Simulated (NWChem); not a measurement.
# C2H6O (ethanol): levels of theory compared

We compute a comparison of 6 runs (M06-2X/cc-pVDZ, B2PLYP/cc-pVDZ, BHLYP/cc-pVDZ, CAM-B3LYP/cc-pVDZ, wB97X/cc-pVDZ, MP3/cc-pVDZ) of C2H6O (ethanol). 

The calculation is run with NWChem 7.3.0.

**Experimental background.**

The OH-stretch overtones were measured at 298 K on vapour in nitrogen at 654 torr, by broadband cavity-enhanced absorption at 1 nm resolution. The fifth overtone (6←0) has two bands, centred at 512.49 and 516.80 nm, and the sixth (7←0) has two at 450.88 and 454.84 nm [3]. The pairs may reflect the trans and gauche conformers. Anharmonicity places these levels roughly 15 to 20 % below the same multiples of the harmonic OH frequency.

In the binding-energy spectrum from electron momentum spectroscopy, the first ionisation band of the gas lies at 10.7 eV and is assigned to the highest occupied orbitals of both conformers [4]. At a resolution of about 1.2 eV it is a value for the conformer mixture, and cannot test the small difference between the two forms.

The lower modes come from ices, so they include a matrix shift of either sign. For ethanol diluted in CO ice at 15 K, infrared transmission gives the CC stretch at 884.7 cm⁻¹, the CH₃ rock at 1084.8 cm⁻¹ and a CH₃ symmetric deformation peak at 1372.1 cm⁻¹ [1].

A band at 1030 cm⁻¹, seen by reflection–absorption infrared spectroscopy at 10 K, is assigned to ν₁₁ of CH₃CH₂¹⁸OH formed in an ice of C₂H₂, ¹⁸O₂ and H [2]. It should be compared only with a calculation for the ¹⁸O species.

Most doubtful is a second peak in CO ice, at 1396.2 cm⁻¹, also tabulated as CH₃ symmetric deformation [1]; CH₂ wagging falls in the same region and may contribute.

Sources

[1] "Infrared spectra of complex organic molecules in astronomically relevant ice matrices. I. Acetaldehyde, ethanol, and dimethyl ether" (2017, arXiv:1712.04796)
[2] "Formation of complex molecules in translucent clouds: Acetaldehyde, vinyl alcohol, ketene, and ethanol via nonenergetic processing of C2H2 ice" (2020, arXiv:2002.06971)
[3] "Absorption cross-sections for the 5th and 6th vibrational overtones in a series of short chained alcohols using incoherent broadband cavity enhanced-absorption spectroscopy (IBBCEAS)" (2024, arXiv:2411.12695)
[4] "Hyperconjugative Effect on the Electronic Wavefunctions of Ethanol" (2008, arXiv:0808.4072)

This is context; the session makes no direct comparison.

## 1. The structure to begin with

C2H6O: 9 atoms, total charge 0, spin state singlet. As SMILES, `CCO`. The coordinates come from a PBE0-D4/def2-TZVP relaxation. This is one conformer, not always the lowest.

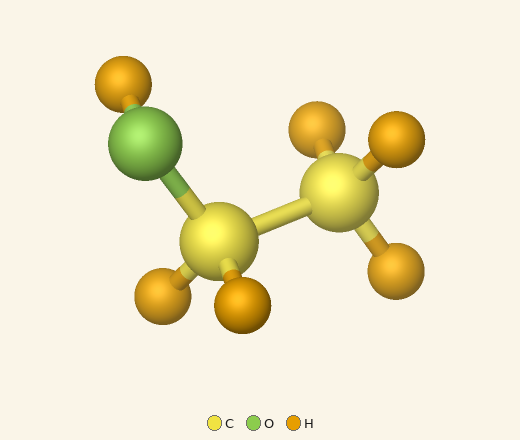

Viewed from a chosen angle; carbon yellow, oxygen green, hydrogen amber.

## 2. Energy and forces at M06-2X/cc-pVDZ (run 1)

run.py

```python
from ase import Atoms
from ase.calculators.nwchem import NWChem

mol = Atoms('CCOHHHHHH', positions=[
    [-0.536400, 0.571600, -0.468400],
    [0.307400, -0.600000, -0.015300],
    [1.205500, -0.261400, 1.021600],
    [-1.182000, 0.285400, -1.302900],
    [0.097600, 1.400900, -0.789000],
    [-1.181600, 0.928100, 0.340800],
    [0.932300, -0.956600, -0.837500],
    [-0.337800, -1.437600, 0.285600],
    [0.695000, 0.069600, 1.765000],
])

calc = NWChem(
    label='c2h6o',
    theory='dft',
    memory='2200 mb',
    basis='cc-pVDZ',
    basispar='spherical bse',
    dft={'xc': 'm06-2x', 'mult': '1', 'grid': 'xfine', 'convergence': 'energy 1e-08', 'iterations': '100', 'mulliken': None, 'print': 'low'},
)
mol.calc = calc

forces = mol.get_forces()
print("Total energy (eV):", round(mol.get_potential_energy(), 6))
print("forces (eV/A):")
for s, f in zip(mol.symbols, forces):
    print(f"{s:2s} {f[0]:10.5f} {f[1]:10.5f} {f[2]:10.5f}")
```

Started as:

```console
$ export ASE_NWCHEM_COMMAND="nwchem PREFIX.nwi > PREFIX.nwo"
$ python run.py
```

Log:

```text
Total energy (eV): -4216.898559
forces (eV/A):
C     0.01815   -0.06340   -0.03029
C     0.07086    0.07693    0.25228
O     0.25577   -0.03749   -0.20029
H    -0.14619   -0.05379   -0.18023
H     0.16393    0.18322   -0.05158
H    -0.13488    0.07343    0.19972
H     0.13159   -0.07652   -0.18569
H    -0.15648   -0.17813    0.03245
H    -0.20281    0.07580    0.16363
```

The calculator wrote c2h6o.nwi:

```
title "c2h6o"

permanent_dir c2h6o

scratch_dir c2h6o

start c2h6o

geometry units angstrom nocenter noautosym noautoz
  C  -5.3639999999999999e-01 5.7160000000000000e-01 -4.6839999999999998e-01
  C  3.0740000000000001e-01 -5.9999999999999998e-01 -1.5299999999999999e-02
  O  1.2055000000000000e+00 -2.6140000000000002e-01 1.0216000000000001e+00
  H  -1.1819999999999999e+00 2.8539999999999999e-01 -1.3028999999999999e+00
  H  9.7600000000000006e-02 1.4009000000000000e+00 -7.8900000000000003e-01
  H  -1.1816000000000000e+00 9.2810000000000004e-01 3.4079999999999999e-01
  H  9.3230000000000002e-01 -9.5660000000000001e-01 -8.3750000000000002e-01
  H  -3.3779999999999999e-01 -1.4376000000000000e+00 2.8560000000000002e-01
  H  6.9499999999999995e-01 6.9599999999999995e-02 1.7649999999999999e+00
end

memory 2200 mb

basis spherical bse noprint
   * library cc-pVDZ
end

dft
  xc m06-2x
  mult 1
  grid xfine
  convergence energy 1e-08
  iterations 100
  mulliken
  print low
end

task dft gradient
```

c2h6o.nwo:

```text
Northwest Computational Chemistry Package (NWChem) 7.3.0
             --------------------------------------------------------

           Job information
           ---------------

    nwchem branch   = 7.3.0
    use scalapack   = T
    input           = c2h6o.nwi
    prefix          = c2h6o.
    data base       = c2h6o/c2h6o.db
    status          = startup
    nproc           =        1

           Memory information
           ------------------

[... 5 lines left out ...]
    hardfail = no
[... 38 lines left out ...]
            Nuclear Dipole moment (a.u.)
[... 88 lines left out ...]
         Total DFT energy =     -154.968164998998
[... 1 line left out ...]
           Coulomb energy =      156.770809644039
[... 1 line left out ...]
 Nuclear repulsion energy =       81.967646032972
[... 29 lines left out ...]
                         DFT ENERGY GRADIENTS

    atom               coordinates                        gradient
                 x          y          z           x          y          z
   1 C      -1.013649   1.080167  -0.885148   -0.000353   0.001233   0.000589
   2 C       0.580902  -1.133836  -0.028913   -0.001378  -0.001496  -0.004906
   3 O       2.278065  -0.493974   1.930544   -0.004974   0.000729   0.003895
[... 5 lines of this table left out ...]
   9 H       1.313360   0.131525   3.335366    0.003944  -0.001474  -0.003182

 Task  times  cpu:       62.5s     wall:       62.5s
 Total times  cpu:       62.6s     wall:       62.6s
```

Wall time 64 s (1 thread of Intel Xeon Platinum 8259CL at 2.50GHz (Skylake/Cascade Lake), shared host); peak memory 0.14 GiB.

## 3. A single-point energy at B2PLYP/cc-pVDZ (run 2)

sp.nw

```
echo
start sp
title "C2H6O"
memory total 2200 mb
charge 0

geometry units angstroms noautosym nocenter noautoz
   C     -0.536400     0.571600    -0.468400
   C      0.307400    -0.600000    -0.015300
   O      1.205500    -0.261400     1.021600
   H     -1.182000     0.285400    -1.302900
   H      0.097600     1.400900    -0.789000
   H     -1.181600     0.928100     0.340800
   H      0.932300    -0.956600    -0.837500
   H     -0.337800    -1.437600     0.285600
   H      0.695000     0.069600     1.765000
end

basis spherical bse
   * library cc-pVDZ
end

dft
   xc hfexch 0.53 becke88 0.47 lyp 0.73 mp2 0.27
   dftmp2 semidirect
   grid xfine
   convergence energy 1e-08
   iterations 100
   mulliken
   noprint "final vectors analysis"
end

mp2
   freeze core 3
end

task dft
```

Started as:

```console
$ nwchem sp.nw > sp.out
```

Log:

```text
[...]
          Wavefunction type:  closed shell.
          No. of atoms     :     9
          No. of electrons :    26
[...]
          Charge           :     0
          Spin multiplicity:     1
[...]
          AO basis - number of functions:    72
[...]
              XC Information
              --------------
                     Hartree-Fock (Exact) Exchange  0.530
                    Becke 1988 Exchange Functional  0.470
              Lee-Yang-Parr Correlation Functional  0.730
[...]
 d= 0,ls=0.0,diis     1   -154.6741170013 -2.37D+02  7.97D-03  3.71D-01     4.9
[...]
 d= 0,ls=0.0,diis     8   -154.7197432694 -2.60D-09  5.32D-07  3.18D-09    33.9
         Total DFT energy =     -154.719743269410
      One electron energy =     -372.047843045305
           Coulomb energy =      156.771559475079
    Exchange-Corr. energy =      -21.411105732155
 Nuclear repulsion energy =       81.967646032972
[...]
      Total Density - Mulliken Population Analysis
     ---------------------------------------------
    Atom       Charge   Shell Charges
 -----------   ------   -------------------------------------------------------
    1 C    6     6.06   2.01  0.66  0.37  2.09  0.87  0.05
    2 C    6     5.86   2.01  0.67  0.35  2.02  0.68  0.12
    3 O    8     8.32   2.01  0.84  0.88  2.86  1.73  0.01
    4 H    1     0.98   0.75  0.20  0.03
    5 H    1     0.97   0.75  0.19  0.03
    6 H    1     0.99   0.75  0.20  0.03
    7 H    1     0.97   0.77  0.18  0.03
    8 H    1     1.00   0.77  0.20  0.03
    9 H    1     0.86   0.70  0.08  0.08
[...]
  Basis functions       =     72
[...]
```

Wall time 37 s (1 thread of Intel Xeon Platinum 8259CL at 2.50GHz (Skylake/Cascade Lake), shared host); peak memory 0.18 GiB.

## 4. Energy and gradient at BHLYP/cc-pVDZ (run 3)

c2h6o.nw

```
start c2h6o
memory total 2200 mb

geometry units angstroms noautosym nocenter noautoz
C       -0.536400       0.571600      -0.468400
C        0.307400      -0.600000      -0.015300
O        1.205500      -0.261400       1.021600
H       -1.182000       0.285400      -1.302900
H        0.097600       1.400900      -0.789000
H       -1.181600       0.928100       0.340800
H        0.932300      -0.956600      -0.837500
H       -0.337800      -1.437600       0.285600
H        0.695000       0.069600       1.765000
end

basis spherical bse
* library cc-pVDZ
end

dft
xc bhlyp
grid xfine
convergence energy 1e-08
iterations 100
mulliken
end

task dft gradient
```

Started as:

```console
$ nwchem c2h6o.nw > c2h6o.out
```

Log:

```text
[...]
          Wavefunction type:  closed shell.
          No. of atoms     :     9
          No. of electrons :    26
[...]
          Charge           :     0
          Spin multiplicity:     1
[...]
          AO basis - number of functions:    72
[...]
              XC Information
              --------------
                        BHLYP Method XC Functional
                     Hartree-Fock (Exact) Exchange  0.500
                        Slater Exchange Functional  0.500 local
                    Becke 1988 Exchange Functional  0.500 non-local
              Lee-Yang-Parr Correlation Functional  1.000
[...]
 d= 0,ls=0.0,diis     1   -154.9058618669 -2.37D+02  8.13D-03  3.70D-01     5.0
[...]
 d= 0,ls=0.0,diis     8   -154.9510543795 -2.50D-09  5.58D-07  3.73D-09    33.8
         Total DFT energy =     -154.951054379529
      One electron energy =     -372.114493692104
           Coulomb energy =      156.842298156940
    Exchange-Corr. energy =      -21.646504877336
 Nuclear repulsion energy =       81.967646032972
[...]
      Total Density - Mulliken Population Analysis
     ---------------------------------------------
    Atom       Charge   Shell Charges
 -----------   ------   -------------------------------------------------------
    1 C    6     6.07   2.01  0.66  0.37  2.10  0.87  0.05
    2 C    6     5.87   2.01  0.67  0.35  2.03  0.69  0.12
    3 O    8     8.31   2.01  0.84  0.87  2.86  1.72  0.01
    4 H    1     0.98   0.75  0.20  0.03
    5 H    1     0.96   0.75  0.19  0.03
    6 H    1     0.98   0.75  0.20  0.03
    7 H    1     0.97   0.77  0.18  0.03
    8 H    1     0.99   0.77  0.20  0.03
    9 H    1     0.86   0.70  0.08  0.08
[...]
  wavefunction    = closed shell
[...]
```

Run time: 42 s. Hardware: 1 thread of Intel Xeon Platinum 8259CL at 2.50GHz (Skylake/Cascade Lake), shared host; peak memory 0.14 GiB.

Runs 4 to 5 aren't shown in full; the table further down has their settings and results.

## 5. The energy at MP3/cc-pVDZ (run 6)

c2h6o.nw

```
start c2h6o
memory total 2200 mb
charge 0

geometry units angstroms noautosym nocenter noautoz
C     -0.536400     0.571600    -0.468400
C      0.307400    -0.600000    -0.015300
O      1.205500    -0.261400     1.021600
H     -1.182000     0.285400    -1.302900
H      0.097600     1.400900    -0.789000
H     -1.181600     0.928100     0.340800
H      0.932300    -0.956600    -0.837500
H     -0.337800    -1.437600     0.285600
H      0.695000     0.069600     1.765000
end

basis spherical bse
* library cc-pVDZ
end

scf
thresh 1e-08
maxiter 80
print low
end

tce
scf
mbpt3
freeze core 3
maxiter 60
end

task tce energy
```

Started as:

```console
$ nwchem c2h6o.nw > c2h6o.out
```

Log:

```text
[...]
  functions       =    72
[...]
  wavefunction    = RHF
[...]
         Total SCF energy =   -154.092340035264
      One-electron energy =   -371.839051307323
      Two-electron energy =    135.779065239087
 Nuclear repulsion energy =     81.967646032972
        Time for solution =     13.1s
[...]
         Wavefunction type : Restricted Hartree-Fock
          No. of electrons :    26
[...]
         Spin multiplicity : singlet
[...]
```

It took 29 s on 1 thread of Intel Xeon Platinum 8259CL at 2.50GHz (Skylake/Cascade Lake), shared host; peak memory 0.81 GiB.

## 6. All runs side by side

| run | level | task | frozen core orbitals | energy (Eh) | largest force (eV/Å) | wall time |
| --- | --- | --- | --- | --- | --- | --- |
| 1 | M06-2X/cc-pVDZ | gradient | – | -154.968165 | 0.327 | 64 s |
| 2 | B2PLYP/cc-pVDZ | energy | 3 | -154.876557 | – | 37 s |
| 3 | BHLYP/cc-pVDZ | gradient | – | -154.951054 | 0.272 | 42 s |
| 4 | CAM-B3LYP/cc-pVDZ | gradient | – | -154.964083 | 0.352 | 75 s |
| 5 | wB97X/cc-pVDZ | gradient | – | -155.001801 | 0.317 | 90 s |
| 6 | MP3/cc-pVDZ | energy | 3 | -154.604133 | – | 29 s |

## 7. Outcome

```
                                          quantity          value
                               run 6: total energy  -154.60413 Eh
run 6: correlation energy (3 core orbitals frozen)     -511.8 mEh
```

**Reading.** Over runs 2, 3, 4, 5 the dipole moment (its size) runs from 1.55 D (CAM-B3LYP/cc-pVDZ) to 1.62 D (BHLYP/cc-pVDZ). Over runs 3, 4, 5 the HOMO–LUMO gap runs from 11.65 eV (CAM-B3LYP/cc-pVDZ) to 14.06 eV (wB97X/cc-pVDZ). Totals of different functionals can't be ranked against each other. All runs together took 5.6 min, the longest 90 s.
